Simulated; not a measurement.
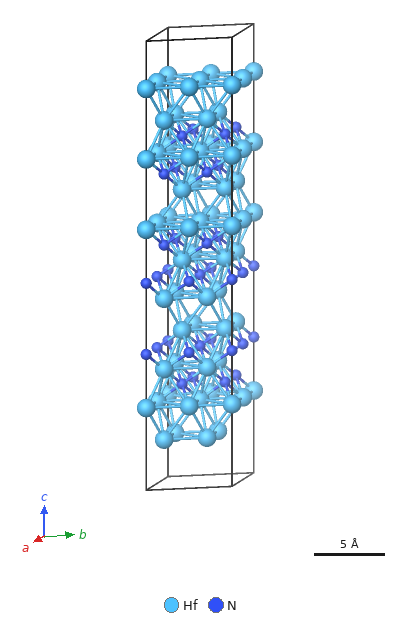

The input geometry (ball-and-stick view of the 2 × 2 repeat of the cell, with the vacuum cut short, seen slightly off an axis).

# Single-point calculation of Hf₁₁N₆ (part 1 of 2)

- system: Hf₁₁N₆ (slab, 17 atoms in the cell)
- method: DFT, PBE, plane waves, PAW, Ueff = 8 eV on Hf d, no spin polarisation

The structure derives from a Materials Project entry.

**The input**
```yaml
crystal:
  lattice:
    - [3.2255298418, 0.0, 0.0]
    - [-1.6127649209, 2.7933907837, 0.0]
    - [0.0, 0.0, 40.914959345]
  atoms:
    - { symbol: Hf, position: [0.6666666667, 0.3333333333, 0.1833070378] }
    - { symbol: Hf, position: [0.0, 0.0, 0.2450943229] }
    - { symbol: "N", position: [0.3333333333, 0.6666666667, 0.2779297401] }
    - { symbol: Hf, position: [0.6666666667, 0.3333333333, 0.3094671202] }
    - { symbol: "N", position: [0.0, 0.0, 0.3410045004] }
    - { symbol: Hf, position: [0.3333333333, 0.6666666667, 0.3738399176] }
    - { symbol: Hf, position: [0.6666666667, 0.3333333333, 0.4356272027] }
    - { symbol: "N", position: [0.0, 0.0, 0.4684626199] }
    - { symbol: Hf, position: [0.3333333333, 0.6666666667, 0.5] }
    - { symbol: "N", position: [0.6666666667, 0.3333333333, 0.5315373801] }
    - { symbol: Hf, position: [0.0, 0.0, 0.5643727973] }
    - { symbol: Hf, position: [0.3333333333, 0.6666666667, 0.6261600824] }
    - { symbol: "N", position: [0.6666666667, 0.3333333333, 0.6589954996] }
    - { symbol: Hf, position: [0.0, 0.0, 0.6905328798] }
    - { symbol: "N", position: [0.3333333333, 0.6666666667, 0.7220702599] }
    - { symbol: Hf, position: [0.6666666667, 0.3333333333, 0.7549056771] }
    - { symbol: Hf, position: [0.0, 0.0, 0.8166929622] }
basis:
  ecutwfc: 420
kpoints:
  mp_grid: { grid: [12, 12, 1] }
hamiltonian:
  xc: pbe
  hubbard: { sites: [{ species: Hf, l: d, u_eff: 8.0 }], double_counting: fll }
scf:
  occupations: { method: gaussian, width: 0.3 }
output:
  forces: true
  eigenvalues: true
  stress: true
efield:
  axis: 3
  dipole_correction: true
  ramp_width: 0.04
```

Machine: 1 thread of AMD EPYC (Zen 5), 32 GiB of memory available, shared host.

Launch command:
```bash
dft run input.yaml --threads 1 --pin off --max-ram 2560MiB --backend cpu --events-out ev --progress --plain --runs-dir out
```

**The program's output**
```
Hf: projections on atomic orbitals take those of the free atom [Kr 4d10] 4f14 5s2 5p6 5d2 6s2, of charge +0.00 (hamiltonian.pseudopotentials.projection_atoms); the dataset's partial waves leave at most 4.9e-5 of an orbital's norm unspanned inside its sphere
N: projections on atomic orbitals take those of the free atom [He] 2s2 2p3, of charge +0.00 (hamiltonian.pseudopotentials.projection_atoms); the dataset's partial waves leave at most 9.3e-9 of an orbital's norm unspanned inside its sphere
Engine: dft, x86_64-unknown-linux-gnu
Pseudopotentials: kind: paw
Pseudopotential: Hf, paw, valence charge 26, recommended cutoff 420 eV (normal), Hf.paw
Pseudopotential: N, paw, valence charge 5, recommended cutoff 420 eV (normal), N.paw
Functional definition: PBE
  parameter kappa = 0.804
  parameter beta = 0.06672455060314922
  exchange = pbe_x(kappa = kappa, mu = beta*pi^2/3)
  correlation = pbe_c(beta = beta)
Crystal: 17 atoms, lattice volume = 368.651 Å³
Basis set: ecut = 420 eV, 7349 PW (Γ), exchange–correlation on 48×48×576 points (8 copies of the dense FFT grid, shifted against one another)
Bands: 190, of which v1, the nominal top of the filled ones, is band 158 counted from 1 (157 counted from 0)
Symmetry: 6 space group operations
k-points: 19 of 144 (time reversal used)
Non-local potential: Hf, projectors of the file, l = 0: 3, l = 1: 2, l = 2: 2, l = 3: 3
Non-local potential: N, projectors of the file, l = 0: 2, l = 1: 2, l = 2: 1
PAW form: soft (Blöchl's): semilocal exchange-correlation on the pseudo side does not see the compensation charge
PAW one-centre angular grid: Hf, 590 points (default); XC on 64 Gauss nodes
PAW one-centre angular grid: N, 110 points (default); XC on 64 Gauss nodes
Initial density: superposition of atomic densities (neutral atoms: chi_scale 0, normalization atom)
Initial wavefunctions: pseudopotential atomic-orbital guess
Functional: x = pbe(κ = 0.804, μ = 0.2195149727645171), c = pbe(β = 0.06672455060314922)
SCF iter   1: F=—  HF=-175191.196228 eV  |F-HF|=—  |Δ(HF+E_count)|=         —  Δρ=1.27e-1  dr2=2.15e2  ethr=3.10e-3  p=0.000 e·Å  D=2.05e-13 V/Å  ΔV_dip=-0.00 eV  dr2_dipole=2.99e-6  V_vac-E_F(+/−)=4.91/4.91 eV  ⟨swp⟩=5.3  Hψ=11779  notcnv=0
efield: sawtooth ramp at fractional position 0.9800 (placed from the atoms, in the widest stretch of the axis that holds none; the zero of the levels goes with the place), width 0.0400; the density the first Hamiltonian is built on has a dipole p = 0.000 e·Å; the dipole correction subtracts the counter field D = 2.05e-13 V/Å, which shifts the + side's vacuum level by -0.00 eV against the − side's; the planar-averaged density in the ramp window peaks in size at 1.2e-7 e/Å³
preconditioner: auto → LDOS  [metal: Δε(μ)=0.037 eV  Ē_g=18.872 eV  σ=0.300 eV  W_gap=0.07  n_scr=148 (ndim 8)  ℏωp=33.2 eV  f_vac=0.288  D(μ)=6.72/eV (n_scr^D=22)  β→1.0]
SCF iter   2: F=—  HF=-175187.415726 eV  |F-HF|=—  |Δ(HF+E_count)|=    3.78e0  Δρ=1.41e-1  dr2=1.11e2  ethr=3.10e-3  p=-0.000 e·Å  D=-1.72e-5 V/Å  ΔV_dip=0.00 eV  dr2_dipole=8.89e-5  V_vac-E_F(+/−)=2.64/2.64 eV  ⟨swp⟩=3.9  Hψ=8345  notcnv=0  defer=331
SCF iter   3: F=—  HF=-175170.040933 eV  |F-HF|=—  |Δ(HF+E_count)|=    1.74e1  Δρ=1.68e-2  dr2=4.93e0  ethr=3.10e-3  p=-0.000 e·Å  D=-4.17e-6 V/Å  ΔV_dip=0.00 eV  dr2_dipole=7.93e-6  V_vac-E_F(+/−)=3.62/3.62 eV  ⟨swp⟩=2.8  Hψ=7145  notcnv=0  defer=387
SCF iter   4: F=—  HF=-175170.622255 eV  |F-HF|=—  |Δ(HF+E_count)|=   5.81e-1  Δρ=1.29e-2  dr2=9.82e0  ethr=1.56e-3  p=-0.000 e·Å  D=-1.44e-6 V/Å  ΔV_dip=0.00 eV  dr2_dipole=1.64e-6  V_vac-E_F(+/−)=3.38/3.38 eV  ⟨swp⟩=2.2  Hψ=6850  notcnv=0  defer=373
SCF iter   5: F=—  HF=-175170.527932 eV  |F-HF|=—  |Δ(HF+E_count)|=   9.43e-2  Δρ=9.06e-3  dr2=1.16e1  ethr=1.56e-3  p=0.000 e·Å  D=8.19e-7 V/Å  ΔV_dip=-0.00 eV  dr2_dipole=2.99e-6  V_vac-E_F(+/−)=3.32/3.32 eV  ⟨swp⟩=2.1  Hψ=4488  notcnv=0  defer=373
SCF iter   6: F=—  HF=-175170.675446 eV  |F-HF|=—  |Δ(HF+E_count)|=   1.48e-1  Δρ=9.86e-3  dr2=3.96e0  ethr=1.56e-3  p=0.000 e·Å  D=4.02e-8 V/Å  ΔV_dip=-0.00 eV  dr2_dipole=1.06e-6  V_vac-E_F(+/−)=3.36/3.36 eV  ⟨swp⟩=1.2  Hψ=3827  notcnv=0  defer=374
SCF iter   7: F=—  HF=-175170.697018 eV  |F-HF|=—  |Δ(HF+E_count)|=   2.16e-2  Δρ=4.04e-3  dr2=8.95e-1  ethr=1.25e-3  p=-0.000 e·Å  D=-3.70e-6 V/Å  ΔV_dip=0.00 eV  dr2_dipole=2.63e-7  V_vac-E_F(+/−)=3.24/3.24 eV  ⟨swp⟩=2.2  Hψ=5046  notcnv=0  defer=371
SCF iter   8: F=—  HF=-175170.739115 eV  |F-HF|=—  |Δ(HF+E_count)|=   4.21e-2  Δρ=3.01e-3  dr2=5.78e-1  ethr=2.83e-4  p=-0.000 e·Å  D=-8.31e-7 V/Å  ΔV_dip=0.00 eV  dr2_dipole=3.32e-7  V_vac-E_F(+/−)=3.18/3.18 eV  ⟨swp⟩=2.1  Hψ=5760  notcnv=0  defer=371
SCF iter   9: F=—  HF=-175170.742214 eV  |F-HF|=—  |Δ(HF+E_count)|=   3.10e-3  Δρ=2.08e-3  dr2=7.06e-2  ethr=1.83e-4  p=0.000 e·Å  D=1.36e-6 V/Å  ΔV_dip=-0.00 eV  dr2_dipole=4.40e-8  V_vac-E_F(+/−)=3.15/3.15 eV  ⟨swp⟩=2.0  Hψ=5363  notcnv=0  defer=371
SCF iter  10: F=—  HF=-175170.745739 eV  |F-HF|=—  |Δ(HF+E_count)|=   3.53e-3  Δρ=1.48e-3  dr2=6.32e-2  ethr=2.23e-5  p=0.000 e·Å  D=1.48e-6 V/Å  ΔV_dip=-0.00 eV  dr2_dipole=8.72e-8  V_vac-E_F(+/−)=3.10/3.10 eV  ⟨swp⟩=3.0  Hψ=6967  notcnv=0  defer=371
SCF iter  11: F=—  HF=-175170.751634 eV  |F-HF|=—  |Δ(HF+E_count)|=   5.89e-3  Δρ=1.76e-3  dr2=1.42e-2  ethr=2.00e-5  p=-0.000 e·Å  D=-6.70e-7 V/Å  ΔV_dip=0.00 eV  dr2_dipole=2.68e-7  V_vac-E_F(+/−)=3.11/3.11 eV  ⟨swp⟩=2.3  Hψ=6239  notcnv=0  defer=370
SCF iter  12: F=—  HF=-175170.754348 eV  |F-HF|=—  |Δ(HF+E_count)|=   2.71e-3  Δρ=1.00e-3  dr2=6.85e-3  ethr=4.49e-6  p=-0.000 e·Å  D=-1.82e-7 V/Å  ΔV_dip=0.00 eV  dr2_dipole=2.99e-7  V_vac-E_F(+/−)=3.11/3.11 eV  ⟨swp⟩=2.7  Hψ=7709  notcnv=0  defer=364
SCF iter  13: F=—  HF=-175170.755033 eV  |F-HF|=—  |Δ(HF+E_count)|=   6.85e-4  Δρ=6.51e-4  dr2=7.35e-3  ethr=2.17e-6  p=0.000 e·Å  D=1.32e-7 V/Å  ΔV_dip=-0.00 eV  dr2_dipole=3.56e-8  V_vac-E_F(+/−)=3.12/3.12 eV  ⟨swp⟩=2.6  Hψ=6256  notcnv=0  defer=364
SCF iter  14: F=—  HF=-175170.755810 eV  |F-HF|=—  |Δ(HF+E_count)|=   7.77e-4  Δρ=8.84e-4  dr2=8.01e-3  ethr=2.17e-6  p=0.000 e·Å  D=2.16e-7 V/Å  ΔV_dip=-0.00 eV  dr2_dipole=1.46e-8  V_vac-E_F(+/−)=3.13/3.13 eV  ⟨swp⟩=2.2  Hψ=5486  notcnv=0  defer=364
SCF iter  15: F=—  HF=-175170.755377 eV  |F-HF|=—  |Δ(HF+E_count)|=   4.33e-4  Δρ=2.34e-4  dr2=2.93e-3  ethr=2.17e-6  p=0.000 e·Å  D=1.33e-7 V/Å  ΔV_dip=-0.00 eV  dr2_dipole=8.88e-8  V_vac-E_F(+/−)=3.14/3.14 eV  ⟨swp⟩=2.1  Hψ=5439  notcnv=0  defer=364
SCF iter  16: F=—  HF=-175170.755853 eV  |F-HF|=—  |Δ(HF+E_count)|=   4.76e-4  Δρ=2.05e-4  dr2=6.38e-4  ethr=9.27e-7  p=-0.000 e·Å  D=-6.94e-8 V/Å  ΔV_dip=0.00 eV  dr2_dipole=2.17e-13  V_vac-E_F(+/−)=3.15/3.15 eV  ⟨swp⟩=2.8  Hψ=5441  notcnv=0  defer=364
SCF iter  17: F=—  HF=-175170.755820 eV  |F-HF|=—  |Δ(HF+E_count)|=   3.30e-5  Δρ=1.24e-4  dr2=3.42e-4  ethr=2.02e-7  p=-0.000 e·Å  D=-2.29e-7 V/Å  ΔV_dip=0.00 eV  dr2_dipole=1.80e-12  V_vac-E_F(+/−)=3.15/3.15 eV  ⟨swp⟩=2.9  Hψ=6939  notcnv=0  defer=364
SCF iter  18: F=—  HF=-175170.755822 eV  |F-HF|=—  |Δ(HF+E_count)|=   1.33e-6  Δρ=1.09e-4  dr2=2.07e-4  ethr=1.08e-7  p=-0.000 e·Å  D=-9.05e-8 V/Å  ΔV_dip=0.00 eV  dr2_dipole=1.12e-9  V_vac-E_F(+/−)=3.16/3.16 eV  ⟨swp⟩=2.3  Hψ=5274  notcnv=0  defer=364
SCF iter  19: F=—  HF=-175170.755844 eV  |F-HF|=—  |Δ(HF+E_count)|=   2.18e-5  Δρ=3.69e-5  dr2=1.31e-5  ethr=6.54e-8  p=-0.000 e·Å  D=-3.08e-8 V/Å  ΔV_dip=0.00 eV  dr2_dipole=1.24e-10  V_vac-E_F(+/−)=3.16/3.16 eV  ⟨swp⟩=2.8  Hψ=5453  notcnv=0  defer=364
SCF iter  20: F=—  HF=-175170.755824 eV  |F-HF|=—  |Δ(HF+E_count)|=   1.95e-5  Δρ=3.02e-5  dr2=7.83e-6  ethr=4.16e-9  p=0.000 e·Å  D=8.27e-9 V/Å  ΔV_dip=-0.00 eV  dr2_dipole=1.33e-10  V_vac-E_F(+/−)=3.16/3.16 eV  ⟨swp⟩=3.2  Hψ=8827  notcnv=0  defer=364
SCF iter  21: F=—  HF=-175170.755826 eV  |F-HF|=—  |Δ(HF+E_count)|=   1.49e-6  Δρ=2.44e-5  dr2=5.19e-6  ethr=2.48e-9  p=0.000 e·Å  D=5.88e-9 V/Å  ΔV_dip=-0.00 eV  dr2_dipole=4.90e-10  V_vac-E_F(+/−)=3.16/3.16 eV  ⟨swp⟩=2.1  Hψ=6455  notcnv=0  defer=364
SCF iter  22: F=—  HF=-175170.755827 eV  |F-HF|=—  |Δ(HF+E_count)|=   1.55e-6  Δρ=1.80e-5  dr2=5.72e-6  ethr=1.64e-9  p=-0.000 e·Å  D=-1.42e-8 V/Å  ΔV_dip=0.00 eV  dr2_dipole=5.22e-10  V_vac-E_F(+/−)=3.16/3.16 eV  ⟨swp⟩=2.5  Hψ=6501  notcnv=0  defer=364
SCF iter  23: F=—  HF=-175170.755828 eV  |F-HF|=—  |Δ(HF+E_count)|=   1.08e-6  Δρ=1.05e-5  dr2=8.34e-7  ethr=1.64e-9  p=-0.000 e·Å  D=-1.32e-8 V/Å  ΔV_dip=0.00 eV  dr2_dipole=4.25e-11  V_vac-E_F(+/−)=3.16/3.16 eV  ⟨swp⟩=2.5  Hψ=5937  notcnv=0  defer=364
SCF iter  24: F=—  HF=-175170.755828 eV  |F-HF|=—  |Δ(HF+E_count)|=   1.87e-7  Δρ=7.14e-6  dr2=4.63e-7  ethr=2.64e-10  p=-0.000 e·Å  D=-1.79e-8 V/Å  ΔV_dip=0.00 eV  dr2_dipole=1.27e-10  V_vac-E_F(+/−)=3.16/3.16 eV  ⟨swp⟩=3.1  Hψ=8244  notcnv=0  defer=364
SCF iter  25: F=—  HF=-175170.755828 eV  |F-HF|=—  |Δ(HF+E_count)|=   5.31e-8  Δρ=5.93e-6  dr2=5.70e-7  ethr=1.47e-10  p=0.000 e·Å  D=3.42e-9 V/Å  ΔV_dip=-0.00 eV  dr2_dipole=1.33e-10  V_vac-E_F(+/−)=3.16/3.16 eV  ⟨swp⟩=2.1  Hψ=6293  notcnv=0  defer=364
SCF iter  26: F=—  HF=-175170.755828 eV  |F-HF|=—  |Δ(HF+E_count)|=   1.78e-8  Δρ=3.80e-6  dr2=2.70e-7  ethr=1.47e-10  p=0.000 e·Å  D=9.07e-9 V/Å  ΔV_dip=-0.00 eV  dr2_dipole=2.42e-11  V_vac-E_F(+/−)=3.16/3.16 eV  ⟨swp⟩=2.0  Hψ=5471  notcnv=0  defer=364
SCF iter  27: F=-175170.755828 eV  HF=-175170.755828 eV  |F-HF|=2.83e-8  |Δ(HF+E_count)|=   1.71e-8  Δρ=2.00e-6  dr2=3.64e-8  ethr=3.16e-11  p=0.000 e·Å  D=1.04e-8 V/Å  ΔV_dip=-0.00 eV  dr2_dipole=2.04e-13  V_vac-E_F(+/−)=3.16/3.16 eV  ⟨swp⟩=16.0  Hψ=24079  notcnv=0
SCF 1 converged in 27 iterations: F = -175170.755828 eV  dr2 = 3.64e-8
  greatest PAW one-centre occupation: 0.999 electrons in one spin orbital (limit 2), on the Hf atom at site 0 (counted from 0), in its partial waves of l = 0
```

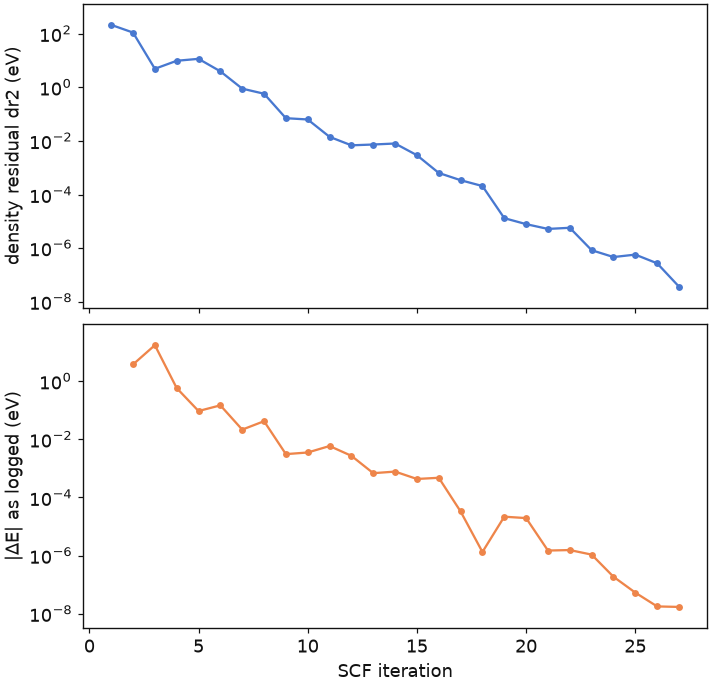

Convergence of the self-consistent field: density residual dr2 and size of the energy change against the SCF iteration. The residual falls almost steadily, with no more than small rises.

```
SCF converged after 27 iterations
Free energy (F): -175170.755828 eV
Harris-Foulkes:  -175170.755828 eV  (|F-HF|=2.83e-8)
Internal energy: -175170.455988 eV  (E = F + TS)
E sigma→0 (E₀):  -175170.605908 eV
Entropy (-TS):   -0.299840 eV (-17.638 meV/atom)
Fermi energy:    14.844467 eV
Dipole field:    D = -0.000000 V/Å  (p = -0.000001 e·Å, saw-weighted, corrected)
Work function:   Φ+ = 3.1584 eV   Φ− = 3.1584 eV
Levels:          The Fermi level and band energies are counted from a zero that moves with the ramp; work functions are not
--- Per-component energies (eV) ---
  E_band       = -1426.273683
  E_kinetic    = 5443.734688
  E_local      = -739399.721780  (includes V_loc(G=0)·N_el)
  E_nonlocal   = -13408.407042
  E_hartree    = 366876.121404
  E_xc         = -3667.208247
  E_vxc        = -3394.027718  (∫ρ·V_xc dr)
  E_hubbard    = 82.683016  (on-site DFT+U / exact-exchange correction)
  E_vhub       = 46.801014  (the Hubbard potential's part of the band-sum identity)
  E_paw        = -76968.663692  (= ΣΔE_a)
  E_vpaw       = 15533.185010  (= ΣTr[D̂ρ^β])
  E_aug_tail   = 0.000581  (compensation charges beyond the density's cutoff)
  E_efield     = 0.000000  (sawtooth field / dipole correction)
  E_vefield    = 0.000000  (∫n·V_field dr)
  E_ewald      = 285871.005083
  E_smearing   = -0.299840  (= −TS)
  E_closure    = -0.000000  (closes the sum)
  Σ components = -175170.755828   (vs F -175170.755828, Δ=0.00e0)
```

The run behind this (17 atoms in its input) took 2.3 min on one thread of AMD EPYC 9R45 (Zen 5). The machine was shared, so the time is rough. The program was a development build.
